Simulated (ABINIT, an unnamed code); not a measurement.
# Cu2O (Cuprite): Bethe-Salpeter spectra with ABINIT, part 2 of 3

Wanted: excitons and ε₂ of Cu2O (Cuprite), with cost.

ABINIT 10.8.3 and the unnamed code; LDA and many-body steps on it, plane waves. Known limits of the many-body steps: not at the basis limit; d shell near the gap, gap tends to lie low; coarse k mesh; bindings not settled in the k mesh.

So far. Step 5 (Dielectric constant by perturbation theory): The field response gives a mean ε∞ of 9.12, which the model screening below takes as its input. Step 7 (Empty states on the mesh, 4×4×4 mesh, 62 bands): On this mesh the gap is 0.616 eV.

The database entry behind the starting cell differs from later determinations by our own check (0.1 to 0.3 % short, probably kX units), so it need not match the best structure at ambient conditions.

In doubt: a PseudoDojo file used here is known to give poor structures and forces, which bears on pressures, cells, forces and phonons.

## Step 8: Shifted k mesh (4×4×4)

This step: Bethe-Salpeter equation on LDA with a scissors shift, plane waves, norm-conserving pseudopotentials.

File run.abi:

```
acell 3*1.0 Angstrom
rprim 
  4.260000000000 0.000000000000 0.000000000000
  0.000000000000 4.260000000000 0.000000000000
  0.000000000000 0.000000000000 4.260000000000
ntypat 2
znucl 29 8
natom 6
typat 1 1 1 1 2 2
xred 
  0.250000000000 0.250000000000 0.250000000000
  0.250000000000 0.750000000000 0.750000000000
  0.750000000000 0.750000000000 0.250000000000
  0.750000000000 0.250000000000 0.750000000000
  0.000000000000 0.000000000000 0.000000000000
  0.500000000000 0.500000000000 0.500000000000
pp_dirpath "pseudos"
pseudos "Cu.upf, O.upf"
ecut 38
ngkpt 4 4 4
nshiftk 1
shiftk 0.11 0.21 0.31
kptopt 3
chksymbreak 0
istwfk *1
occopt 1
irdwfk 1
optdriver 99
bs_calctype 1
mbpt_sciss 0.856 eV
bs_loband 27
nband 50
bs_exchange_term 1
bs_coulomb_term 21
bs_coupling 0
bs_algorithm 2
bs_freq_mesh 0 7 0.05 eV
zcut 0.15 eV
ecuteps 3
ecutwfn 19
inclvkb 2
mdf_epsinf 9.12
irdden 1
bs_haydock_niter 300
bs_haydock_tol -0.02 0
indata_prefix "in"
outdata_prefix "out"
tmpdata_prefix "tmp"
```

Started as:

```console
$ OMP_NUM_THREADS=1 mpirun -n 16 abinit run.abi > log
```

Numbers of over 12 decimals in the logs are rounded to 6 here.

The program printed:

```text
.Version 10.8.3 of ABINIT. v10.8.2 released Aug 2026.

 Symmetries : space group Pn -3 m (#224); Bravais cP (primitive cubic)
[... echo of the input left out ...]
== DATASET  1 ==================================================================
-   mpi_nproc: 16, omp_nthreads: 1 (-1 if OMP is not activated)

--- !DatasetInfo
iteration_state: {dtset: 1, }
dimensions: {natom: 6, nkpt: 64, mband: 50, nsppol: 1, nspinor: 1, nspden: 1, mpw: 2074, }
cutoff_energies: {ecut:  19.0, pawecutdg:  -1.0, }
electrons: {nelect:   8.80000000E+01, charge:   0.00000000E+00, occopt:   1.00000000E+00, tsmear:   1.00000000E-02, }

 Exciton: Calculation of dielectric properties by solving the Bethe-Salpeter equation
 in frequency domain and reciprocal space on a transitions basis set.
 Based on a program developed by L. Reining, V. Olevano, F. Sottile,
 S. Albrecht, and G. Onida. Incorporated in ABINIT by M. Giantomassi.

.Using double precision arithmetic ; gwpc =  8

[... cell and pseudopotentials left out ...]
--------------------------------------------------------------------------------

 ==== K-mesh for the wavefunctions ====
 Number of points in the irreducible wedge :    64
[... list of points left out ...]
 Together with 48 symmetry operations and time-reversal symmetry
 yields    64 points in the full Brillouin Zone.

 ==== Q-mesh for the screening function ====
 Number of points in the irreducible wedge :    10
[... list of points left out ...]
 Together with 48 symmetry operations and time-reversal symmetry
 yields    64 points in the full Brillouin Zone.

 vcoul_init : cutoff-mode = AUXILIARY_FUNCTION
 q-points for optical limit:   1
     1)      0.000010    0.000020    0.000030
 setmesh: FFT mesh size selected  =    24x   24x   24
[...]
q = (  1.281234  0.000000  0.000000) [r.l.u.]
 q = (  0.000000  1.281234  0.000000) [r.l.u.]
 q = (  0.000000  0.000000  1.281234) [r.l.u.]
 q = (  1.281234  0.000000  0.000000) [r.l.u.]
 q = (  0.000000  1.281234  0.000000) [r.l.u.]
 q = (  0.000000  0.000000  1.281234) [r.l.u.]
 Number of electrons calculated from density =   87.2493; Expected =   88.0000
 average of density, n =  0.167239
 r_s =    1.1260
 omega_plasma =   39.4479 [eV]

. Writing resonant excitonic Hamiltonian on file out_BSR; file size=   0.36 [Gb].
 Writing KS-RPA macroscopic dielectric function without local fields to file: out_RPA_NLF_MDF
 Writing GW-RPA macroscopic dielectric function without local fields to file: out_GW_NLF_MDF
 >>> Haydock algorithm converged twice within haydock_tol=  -2.00E-02 after 148 iterations.
 >>> Haydock algorithm converged twice within haydock_tol=  -2.00E-02 after 146 iterations.
 >>> Haydock algorithm converged twice within haydock_tol=  -2.00E-02 after 148 iterations.
 >>> Haydock algorithm converged twice within haydock_tol=  -2.00E-02 after 153 iterations.
 >>> Haydock algorithm converged twice within haydock_tol=  -2.00E-02 after 149 iterations.
 >>> Haydock algorithm converged twice within haydock_tol=  -2.00E-02 after 155 iterations.
 Writing EXC Macroscopic dielectric function to file: out_EXC_MDF

 Macroscopic dielectric function:
 omega [eV] <KS_RPA_nlf>  <GW_RPA_nlf>  <BSE>
   0.0000   8.0701   0.0000   6.5044   0.0000   7.4395   0.0000
   0.0500   8.0725   0.0146   6.5054   0.0058   7.4410   0.0093
   0.1000   8.0796   0.0294   6.5083   0.0115   7.4456   0.0186
[...]
0.4000   8.2282   0.1262   6.5662   0.0475   7.5395   0.0775
   0.4500   8.2721   0.1451   6.5830   0.0539   7.5667   0.0882

== END DATASET(S) ==============================================================
================================================================================

 -outvars: echo values of variables after computation  --------
           etotal      0.0000000000E+00
            nband          50
             nkpt          64
          spgroup         224
 [... the other variables as echoed above ...]

 Calculation completed.
```

This step gave:

| Property | Result |
| --- | --- |
| direct gap of the transition levels | 1.472 eV |
| transitions in the window | 6912 |
| Coulomb term of one mesh cell | 0.2630 eV |

Mean over the three Cartesian directions of q; broadening 0.15 eV; transition window only. Limits: finite bands, cutoff and mesh; d shell near the gap, gap tends to lie low; exciton not shown settled in the k mesh. The ε₂ by photon energy; read off at these points:

```csv
photon energy (eV),BSE,no electron-hole interaction,"Kohn-Sham, no shift"
0.00,0,0,0
0.50,0.0992,0.0604,0.165
1.00,0.248,0.142,0.547
1.50,0.624,0.298,3.74
2.00,3.94,0.902,4.10
2.50,6.11,3.80,6.97
3.00,10.8,4.25,13.6
3.40,16.3,7.54,10.4
3.50,15.0,9.21,10.7
3.80,10.9,14.0,11.9
4.00,11.3,11.7,10.8
4.50,8.41,11.1,5.96
5.00,3.80,9.17,3.66
5.50,2.66,5.16,2.51
6.00,1.89,3.01,2.19
6.50,1.92,2.52,1.82
```

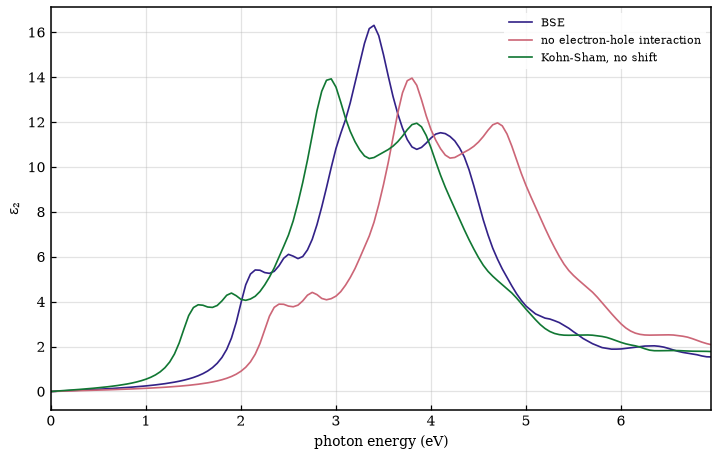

ε₂ against photon energy.

## Step 9: Empty states on the mesh, 6×6×6 mesh, 62 bands

This step: DFT, LDA, plane waves, norm-conserving pseudopotentials.

Changes to run.abi since step 8:

```diff
@@ -19,3 +19,3 @@
 ecut 38
-ngkpt 4 4 4
+ngkpt 6 6 6
 nshiftk 1
@@ -24,23 +24,10 @@
 chksymbreak 0
+iscf -2
+irdden 1
 istwfk *1
-occopt 1
-irdwfk 1
-optdriver 99
-bs_calctype 1
-mbpt_sciss 0.856 eV
-bs_loband 27
-nband 50
-bs_exchange_term 1
-bs_coulomb_term 21
-bs_coupling 0
-bs_algorithm 2
-bs_freq_mesh 0 7 0.05 eV
-zcut 0.15 eV
-ecuteps 3
-ecutwfn 19
-inclvkb 2
-mdf_epsinf 9.12
-irdden 1
-bs_haydock_niter 300
-bs_haydock_tol -0.02 0
+nband 62
+nbdbuf 4
+tolwfr 1e-09
+nstep 60
+prtvol 0
 indata_prefix "in"
```

The program printed:

```text
.Version 10.8.3 of ABINIT. v10.8.2 released Aug 2026.

 Symmetries : space group Pn -3 m (#224); Bravais cP (primitive cubic)
[... echo of the input left out ...]
== DATASET  1 ==================================================================
-   mpi_nproc: 16, omp_nthreads: 1 (-1 if OMP is not activated)

--- !DatasetInfo
iteration_state: {dtset: 1, }
dimensions: {natom: 6, nkpt: 216, mband: 62, nsppol: 1, nspinor: 1, nspden: 1, mpw: 5868, }
cutoff_energies: {ecut:  38.0, pawecutdg:  -1.0, }
[...]
0.15663    0.20433    0.20789    0.20992    0.23036    0.25853    0.26127    0.49136
   0.49736    0.49883    0.53799    0.54313    0.54961    0.60339    0.67200    0.67566
   0.67772    0.68420    0.69042    0.78141    0.78360    0.78462
 prteigrs : prtvol=0 or 1, do not print more k-points.

== END DATASET(S) ==============================================================
================================================================================

 -outvars: echo values of variables after computation  --------
            nband          62
             nkpt         216
          spgroup         224
 [... the other variables as echoed above ...]

 Calculation completed.
```

Numbers from this step:

```
gap                                                           : 0.5562 eV
k of the valence top                                          : 0.0183, 0.035, 0.0517
k of the conduction bottom                                    : 0.0183, 0.035, 0.0517
least direct gap                                              : 0.5562 eV
k points computed                                             : 216
lowest point of the top converged band, above the valence top : 12.79 eV
```

On this mesh the gap is 0.556 eV.

## Step 10: Denser, shifted k mesh (6×6×6)

This step: Bethe-Salpeter equation on LDA with a scissors shift, plane waves, norm-conserving pseudopotentials.

Changes to run.abi since step 9:

```diff
@@ -24,10 +24,23 @@
 chksymbreak 0
-iscf -2
+istwfk *1
+occopt 1
+irdwfk 1
+optdriver 99
+bs_calctype 1
+mbpt_sciss 0.856 eV
+bs_loband 40
+nband 50
+bs_exchange_term 1
+bs_coulomb_term 21
+bs_coupling 0
+bs_algorithm 2
+bs_freq_mesh 0 7 0.05 eV
+zcut 0.15 eV
+ecuteps 3
+ecutwfn 19
+inclvkb 2
+mdf_epsinf 9.12
 irdden 1
-istwfk *1
-nband 62
-nbdbuf 4
-tolwfr 1e-09
-nstep 60
-prtvol 0
+bs_haydock_niter 300
+bs_haydock_tol -0.02 0
 indata_prefix "in"
```

The program printed:

```text
.Version 10.8.3 of ABINIT. v10.8.2 released Aug 2026.

 Symmetries : space group Pn -3 m (#224); Bravais cP (primitive cubic)
[... echo of the input left out ...]
== DATASET  1 ==================================================================
-   mpi_nproc: 16, omp_nthreads: 1 (-1 if OMP is not activated)

--- !DatasetInfo
iteration_state: {dtset: 1, }
dimensions: {natom: 6, nkpt: 216, mband: 50, nsppol: 1, nspinor: 1, nspden: 1, mpw: 2076, }
cutoff_energies: {ecut:  19.0, pawecutdg:  -1.0, }
electrons: {nelect:   8.80000000E+01, charge:   0.00000000E+00, occopt:   1.00000000E+00, tsmear:   1.00000000E-02, }

 Exciton: Calculation of dielectric properties by solving the Bethe-Salpeter equation
 in frequency domain and reciprocal space on a transitions basis set.
 Based on a program developed by L. Reining, V. Olevano, F. Sottile,
 S. Albrecht, and G. Onida. Incorporated in ABINIT by M. Giantomassi.

.Using double precision arithmetic ; gwpc =  8

[... cell and pseudopotentials left out ...]
--------------------------------------------------------------------------------

 ==== K-mesh for the wavefunctions ====
 Number of points in the irreducible wedge :   216
[... list of points left out ...]
 Together with 48 symmetry operations and time-reversal symmetry
 yields   216 points in the full Brillouin Zone.

 ==== Q-mesh for the screening function ====
 Number of points in the irreducible wedge :    20
[... list of points left out ...]
 Together with 48 symmetry operations and time-reversal symmetry
 yields   216 points in the full Brillouin Zone.

 vcoul_init : cutoff-mode = AUXILIARY_FUNCTION
 q-points for optical limit:   1
     1)      0.000010    0.000020    0.000030
 setmesh: FFT mesh size selected  =    24x   24x   24
[...]
q = (  1.281234  0.000000  0.000000) [r.l.u.]
 q = (  0.000000  1.281234  0.000000) [r.l.u.]
 q = (  0.000000  0.000000  1.281234) [r.l.u.]
 q = (  1.281234  0.000000  0.000000) [r.l.u.]
 q = (  0.000000  1.281234  0.000000) [r.l.u.]
 q = (  0.000000  0.000000  1.281234) [r.l.u.]
 Number of electrons calculated from density =   87.2495; Expected =   88.0000
 average of density, n =  0.167239
 r_s =    1.1260
 omega_plasma =   39.4480 [eV]

. Writing resonant excitonic Hamiltonian on file out_BSR; file size=   0.31 [Gb].
 Writing KS-RPA macroscopic dielectric function without local fields to file: out_RPA_NLF_MDF
 Writing GW-RPA macroscopic dielectric function without local fields to file: out_GW_NLF_MDF
 >>> Haydock algorithm converged twice within haydock_tol=  -2.00E-02 after 136 iterations.
 >>> Haydock algorithm converged twice within haydock_tol=  -2.00E-02 after 134 iterations.
 >>> Haydock algorithm converged twice within haydock_tol=  -2.00E-02 after 143 iterations.
 >>> Haydock algorithm converged twice within haydock_tol=  -2.00E-02 after 139 iterations.
 >>> Haydock algorithm converged twice within haydock_tol=  -2.00E-02 after 142 iterations.
 >>> Haydock algorithm converged twice within haydock_tol=  -2.00E-02 after 136 iterations.
 Writing EXC Macroscopic dielectric function to file: out_EXC_MDF

 Macroscopic dielectric function:
 omega [eV] <KS_RPA_nlf>  <GW_RPA_nlf>  <BSE>
   0.0000   6.8260   0.0000   5.4644   0.0000   6.1732   0.0000
   0.0500   6.8283   0.0138   5.4652   0.0052   6.1745   0.0080
   0.1000   6.8350   0.0277   5.4678   0.0104   6.1785   0.0161
[...]
0.4000   6.9755   0.1205   5.5199   0.0427   6.2595   0.0669
   0.4500   7.0173   0.1389   5.5349   0.0485   6.2830   0.0762

== END DATASET(S) ==============================================================
================================================================================

 -outvars: echo values of variables after computation  --------
           etotal      0.0000000000E+00
            nband          50
             nkpt         216
          spgroup         224
 [... the other variables as echoed above ...]

 Calculation completed.
```

This step gave:

- direct gap of the transition levels: 1.412 eV
- transitions in the window: 6480
- Coulomb term of one mesh cell: 0.1754 eV

Mean over the three Cartesian directions of q; broadening 0.15 eV; transition window only. Limits: finite bands, cutoff and mesh; d shell near the gap, gap tends to lie low; exciton not shown settled in the k mesh. Table of ε₂ by photon energy; read off at these points:

```
photon energy (eV)     BSE  no electron-hole interaction  Kohn-Sham, no shift
              0.00       0                             0                    0
              0.50  0.0858                        0.0545                0.159
              1.00   0.216                         0.130                0.594
              1.50   0.559                         0.285                 3.19
              2.00    3.59                          1.08                 4.05
              2.50    5.02                          3.21                 6.85
              3.00    9.75                          4.27                 12.2
              3.40    13.8                          7.41                 9.70
              3.50    13.3                          8.57                 9.04
              3.85    9.18                          12.2                 7.79
              4.00    8.20                          11.9                 7.05
              4.50    5.28                          8.41                 3.71
              5.00    2.54                          6.02                 1.98
              5.50    1.68                          3.13                 1.38
              6.00    1.03                          1.60                 1.27
              6.50    1.08                          1.40                 1.15
```

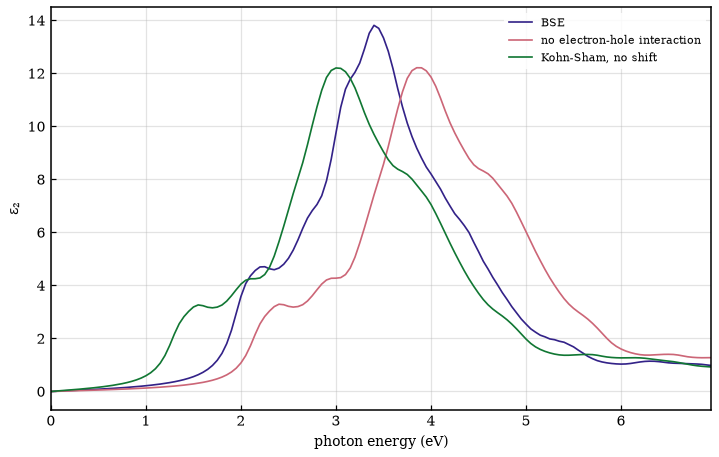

ε₂, plotted against photon energy.

(Part 2 of 3 ends here.)

[Paths, hosts, dates, memory and timing lines, banners, echoed tables and standing remarks are left out of the program output.]

[Logs are printed without paths, hosts, clocks, repeated set-up lines and the standing remarks that a program may print on its own settings, such as how far it seeks lower states.]

[Runs of the session that timed out or met a known fault of the program may be left out.]

[Hosts, paths, dates, database ids (printed as entryN), source tags and the programs' standing remarks are cut or masked in the printed files.]

[G0W0 gaps are taken among the corrected bands and points alone; a level outside them can change the order at an edge.]

[Where the unnamed code stands beside ABINIT at settings called matched, ABINIT's density can come from a denser mesh and the files from another edition; pairs whose starting gaps differed by over 0.03 eV were left out, so agreement reads better than it is.]
